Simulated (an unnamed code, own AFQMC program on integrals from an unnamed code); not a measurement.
# WGe+ (doublet): quantum Monte Carlo beside coupled cluster, def2-TZVP

Aim: compute WGe+ (doublet) with auxiliary-field quantum Monte Carlo on the same integrals as coupled cluster, and set the energies side by side.

Computed with the unnamed code, Gaussian basis, and an in-house AFQMC program on its integrals; all values are calculated. Level: def2-TZVP, frozen cores.

The runs, in order: PBE (unrestricted); CCSD(T) on UHF; CCSDT(Q) on UHF; r2SCAN (unrestricted); PBE0 (unrestricted); B3LYP (unrestricted); B2PLYP (unrestricted); Phaseless AFQMC, CISD trial on UHF; Phaseless AFQMC, single-determinant trial on UHF; Free-projection AFQMC, CISD trial on UHF.

1 further run of the same task is left out (it didn't finish).

## (1) What is computed

The geometry is a PBE0/def2-TZVP stationary point (not a proven minimum) of the parent state, kept for this charge and spin. No spin-orbit coupling is included. Elements past krypton take def2 core potentials. The filled d shell of Ge may be among the frozen orbitals whatever the setting's name suggests; the logs give the count.

2 atoms, charge 1, spin multiplicity 2.

Atoms are counted from 1 here; the program's logs count them from 0.

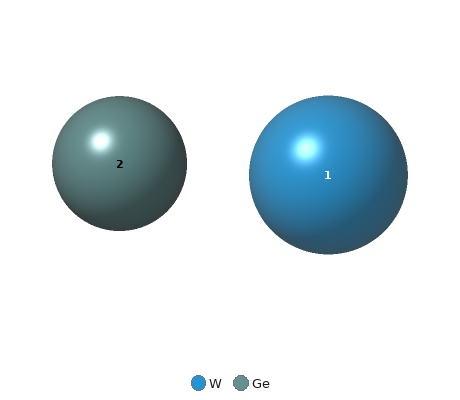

The structure; tungsten blue, germanium teal; atoms are numbered from 1 in the order of the file.

## (2) PBE (unrestricted)

The input, in.yaml:

```yaml
crystal:
  periodic: [false, false, false]
  atoms:
    - {symbol: W, position_ang: [0.000000, 0.000000, 0.000000]}
    - {symbol: Ge, position_ang: [0.000000, 0.000000, 2.245375]}
basis:
  gaussian: {orbitals: def2-TZVP}
total_charge: 1
magnetization: {spin_polarized: true, initial_magnetization: 1}
hamiltonian: {xc: {name: PBE}}
output: {orbitals: {seedname: orbitals}}
```

On the command line:

```console
$ dft run in.yaml --threads 1 --pin off --events-out ev --progress --plain --max-ram 8192MiB --backend cpu
```

What it wrote:

```text
Functional definition: PBE
  name "PBE"
  cite "Perdew, Burke & Ernzerhof, Phys. Rev. Lett. 77, 3865 (1996) doi:10.1103/PhysRevLett.77.3865"
  parent pbe
  parameter kappa = 0.804
  parameter beta = 0.06672455060314922
  exchange = pbe_x(kappa = kappa, mu = beta*pi^2/3)
  correlation = pbe_c(beta = beta)
682 factors; their error is unknown
mean field evaluation 1: about -58309.8675 eV, gradient 5.0e1 eV
mean field evaluation 2: about -58203.1029 eV, gradient 1.1e2 eV
mean field evaluation 4: about -58307.4859 eV, gradient 5.2e1 eV
mean field evaluation 8: about -58323.7991 eV, gradient 7.1e0 eV
mean field evaluation 16: about -58324.2110 eV, gradient 1.2e-5 eV
mean field evaluation 32: about -58324.2114 eV, gradient 1.6e-1 eV
mean field evaluation 64: about -58313.7771 eV, gradient 4.7e1 eV
mean field evaluation 96: about -58323.8081 eV, gradient 7.6e0 eV
mean field evaluation 128: about -58324.2114 eV, gradient 1.6e-1 eV
mean field evaluation 160: about -58304.1708 eV, gradient 5.4e1 eV
mean field evaluation 192: about -58323.8251 eV, gradient 2.0e0 eV
mean field evaluation 224: about -58324.2110 eV, gradient 5.8e-4 eV
mean field evaluation 256: about -58324.0961 eV, gradient 2.2e-6 eV
mean field evaluation 288: about -58324.0293 eV, gradient 3.1e-1 eV
mean field evaluation 320: about -58320.2133 eV, gradient 1.6e1 eV
mean field evaluation 352: about -58323.8156 eV, gradient 9.8e-1 eV
mean field evaluation 384: about -58324.0997 eV, gradient 1.7e-2 eV
mean field -58324.21211066 eV, -2143.3752614960 hartree, gradient 8.5e-6 eV, S^2 1.780376; 25 other end points of the search recorded, 0 dependent functions left out
reference -58324.21214556 eV, -2143.3752627784 hartree; 23, 22 occupied and 65, 66 virtual orbitals, 682 factors
Total energy: -58324.21214556 eV, -2143.3752627784 hartree
```

Run time: 68 s. Hardware: 1 thread of AMD EPYC 7R13 (Zen 3), shared host; peak memory 1.7 GiB.

From the report: ⟨S²⟩ of the determinant 1.780 (pure doublet: 0.75). The determinant is far from a pure spin state, so its energy mixes those of several spin states (harmless only where they are near-degenerate, as at dissociation).

## (3) CCSD(T) on UHF

Edit in.yaml of step 2 so:

```diff
@@ -9,3 +9,2 @@
 magnetization: {spin_polarized: true, initial_magnetization: 1}
-hamiltonian: {xc: {name: PBE}}
-output: {orbitals: {seedname: orbitals}}
+correlation: {method: ccsd_t, electrons: outside_noble_gas, hamiltonian_folder: ham}
```

On the command line:

```console
$ dft run in.yaml --threads 1 --pin off --events-out ev --progress --plain --max-ram 24576MiB --backend cuda --devices 0, --max-vram 18GiB
```

What it wrote, cut to the lines that bear on the results:

```text
Functional definition: HF
  name "HF"
  cite "Fock, Z. Phys. 61, 126 (1930) doi:10.1007/BF01340294"
  parent pbe
[...]
695 factors; integrals over basis functions are off by at most 8.2e-4 eV
[...]
mean field -58270.41950010 eV, -2141.3984195197 hartree, gradient 5.4e-6 eV, S^2 3.123936; 47 other end points of the search recorded, 0 dependent functions left out
determinant -58270.41950010 eV, -2141.3984195197 hartree, with singles and doubles -58275.40553159 eV, -2141.5816527974 hartree
determinant -58270.40983981 eV, -2141.3980645108 hartree, with singles and doubles -58275.45305626 eV, -2141.5833992968 hartree
determinant -58270.40706147 eV, -2141.3979624087 hartree, with singles and doubles -58275.47917916 eV, -2141.5843592955 hartree
determinant -58270.35172110 eV, -2141.3959286873 hartree, with singles and doubles -58275.17099908 eV, -2141.5730338864 hartree
[...]
determinant -58268.97348294 eV, -2141.3452793692 hartree, with singles and doubles -58274.56344724 eV, -2141.5507067682 hartree
determinant -58268.49265330 eV, -2141.3276092060 hartree, with singles and doubles -58273.17228165 eV, -2141.4995823758 hartree
determinant -58268.27388618 eV, -2141.3195696625 hartree, with singles and doubles -58274.70032116 eV, -2141.5557367922 hartree
determinant -58269.47748345 eV, -2141.3638010463 hartree, with no singles and doubles
18 core orbitals not correlated: weight in the atoms' cores, before any rotation towards them, 0.998 or more for the frozen orbitals, at most 0.001 for the correlated occupied ones
reference -58270.40706147 eV, -2141.3979624087 hartree; 5, 4 occupied and 65, 66 virtual orbitals, 695 factors
second order -4.05769534 eV of doubles, -0.00000000 eV of singles
cycle   1  -5.15453387 eV  change    6.8e-8 eV  update   7.3e-6
perturbative correction -0.38327221 eV, -0.0140849939 hartree
Total energy: -58275.94486755 eV, -2141.6014730284 hartree
```

Run time: 1.9 min. Hardware: 1 × NVIDIA H100 80GB HBM3 with 1 thread of AMD EPYC 7R13 (Zen 3), shared host; peak host memory 1.7 GiB.

From the report: ⟨S²⟩ of the determinant 2.990 (pure doublet: 0.75); correlation -5.5378 eV; T1 0.116; largest double amplitude 0.08. The determinant is far from a pure spin state, so its energy mixes those of several spin states (harmless only where they are near-degenerate, as at dissociation).

This run also writes the integrals to the folder ham.

## (4) CCSDT(Q) on UHF

Edit in.yaml of step 3 so:

```diff
@@ -9,2 +9,2 @@
 magnetization: {spin_polarized: true, initial_magnetization: 1}
-correlation: {method: ccsd_t, electrons: outside_noble_gas, hamiltonian_folder: ham}
+correlation: {method: ccsdt_q, electrons: outside_noble_gas}
```

Launched as before.

What it wrote, cut to the lines that bear on the results:

```text
Functional definition: HF
  name "HF"
  cite "Fock, Z. Phys. 61, 126 (1930) doi:10.1007/BF01340294"
  parent pbe
[...]
1138 factors; integrals over basis functions are off by at most 1.5e-7 eV
[...]
mean field -58270.41953572 eV, -2141.3984208288 hartree, gradient 2.5e-6 eV, S^2 3.123930; 47 other end points of the search recorded, 0 dependent functions left out
determinant -58270.41953572 eV, -2141.3984208288 hartree, with singles and doubles -58275.40552583 eV, -2141.5816525857 hartree
determinant -58270.40987648 eV, -2141.3980658584 hartree, with singles and doubles -58275.45315315 eV, -2141.5834028574 hartree
determinant -58270.40709880 eV, -2141.3979637805 hartree, with singles and doubles -58275.47927452 eV, -2141.5843628002 hartree
determinant -58270.35175470 eV, -2141.3959299223 hartree, with singles and doubles -58275.17102361 eV, -2141.5730347880 hartree
[...]
determinant -58269.52530005 eV, -2141.3655582739 hartree, with singles and doubles -58275.38313271 eV, -2141.5808296538 hartree
determinant -58269.47752186 eV, -2141.3638024580 hartree, with singles and doubles -58275.08245022 eV, -2141.5697797760 hartree
18 core orbitals not correlated: weight in the atoms' cores, before any rotation towards them, 0.998 or more for the frozen orbitals, at most 0.001 for the correlated occupied ones
reference -58270.40709880 eV, -2141.3979637804 hartree; 5, 4 occupied and 65, 66 virtual orbitals, 1138 factors
second order -4.05770181 eV of doubles, -0.00000000 eV of singles
cycle   1  -4.31306220 eV  change   -2.6e-1 eV  update   1.4e-1
[...]
cycle  47  -5.66780001 eV  change   -2.7e-7 eV  update   5.1e-7
perturbative correction -0.08578572 eV, -0.0031525669 hartree
WARN: the results are in doubt because among natural orbitals full CI differs from the method by +0.092 eV
Total energy: -58276.16068452 eV, -2141.6094041558 hartree
In doubt: among natural orbitals full CI differs from the method by +0.092 eV
```

It took 68 s on 1 × NVIDIA H100 80GB HBM3 with 1 thread of AMD EPYC 7R13 (Zen 3), shared host; peak host memory 1.7 GiB.

From the report: ⟨S²⟩ of the determinant 2.990 (pure doublet: 0.75); correlation -5.7536 eV; T1 0.132; largest double amplitude 0.16. The determinant is far from a pure spin state, so its energy mixes those of several spin states (harmless only where they are near-degenerate, as at dissociation). Mind the lines of doubt at the end of the log.

## (5) r2SCAN (unrestricted)

Edit in.yaml of step 4 so:

```diff
@@ -9,2 +9,2 @@
 magnetization: {spin_polarized: true, initial_magnetization: 1}
-correlation: {method: ccsdt_q, electrons: outside_noble_gas}
+hamiltonian: {xc: {name: r2SCAN}}
```

On the command line:

```console
$ dft run in.yaml --threads 1 --pin off --events-out ev --progress --plain --max-ram 8192MiB --backend cpu
```

What it wrote, cut to the lines that bear on the results:

```text
Functional definition: r2SCAN
  name "r2SCAN"
  cite "Furness, Kaplan, Ning, Perdew & Sun, J. Phys. Chem. Lett. 11, 8208 (2020) doi:10.1021/acs.jpclett.0c02405"
  cite "Furness, Kaplan, Ning, Perdew & Sun, J. Phys. Chem. Lett. 11, 9248 (2020) doi:10.1021/acs.jpclett.0c03077"
  parent r2scan
[...]
682 factors; their error is unknown
[...]
mean field -58332.25833795 eV, -2143.6709548950 hartree, gradient 3.7e-6 eV, S^2 2.208760; 27 other end points of the search recorded, 0 dependent functions left out
reference -58332.25835194 eV, -2143.6709554091 hartree; 23, 22 occupied and 65, 66 virtual orbitals, 682 factors
Total energy: -58332.25835194 eV, -2143.6709554091 hartree
```

Wall time 4 min (1 thread of AMD EPYC 7R13 (Zen 3), shared host); peak memory 1.7 GiB.

From the report: ⟨S²⟩ of the determinant 2.209 (pure doublet: 0.75). The determinant is far from a pure spin state, so its energy mixes those of several spin states (harmless only where they are near-degenerate, as at dissociation).

## (6) PBE0 (unrestricted)

Edit in.yaml of step 5 so:

```diff
@@ -9,2 +9,3 @@
 magnetization: {spin_polarized: true, initial_magnetization: 1}
-hamiltonian: {xc: {name: r2SCAN}}
+hamiltonian: {xc: {name: PBE0}}
+output: {orbitals: {seedname: orbitals}}
```

The command is unchanged.

What it wrote, cut to the lines that bear on the results:

```text
Functional definition: PBE0
  name "PBE0"
  cite "Adamo & Barone, J. Chem. Phys. 110, 6158 (1999) doi:10.1063/1.478522"
  cite "Perdew, Burke & Ernzerhof, Phys. Rev. Lett. 77, 3865 (1996) doi:10.1103/PhysRevLett.77.3865"
  parent pbe
[...]
695 factors; integrals over basis functions are off by at most 8.2e-4 eV
[...]
mean field -58324.09390479 eV, -2143.3709175104 hartree, gradient 4.6e-6 eV, S^2 1.901050; 12 other end points of the search recorded, 0 dependent functions left out
reference -58324.09393115 eV, -2143.3709184791 hartree; 23, 22 occupied and 65, 66 virtual orbitals, 695 factors
Total energy: -58324.09393115 eV, -2143.3709184791 hartree
```

Run time: 62 s. Hardware: 1 thread of AMD EPYC 7R13 (Zen 3), shared host; peak memory 1.7 GiB.

From the report: ⟨S²⟩ of the determinant 1.901 (pure doublet: 0.75). The determinant is far from a pure spin state, so its energy mixes those of several spin states (harmless only where they are near-degenerate, as at dissociation).

(Continued in part 2 of 2.)
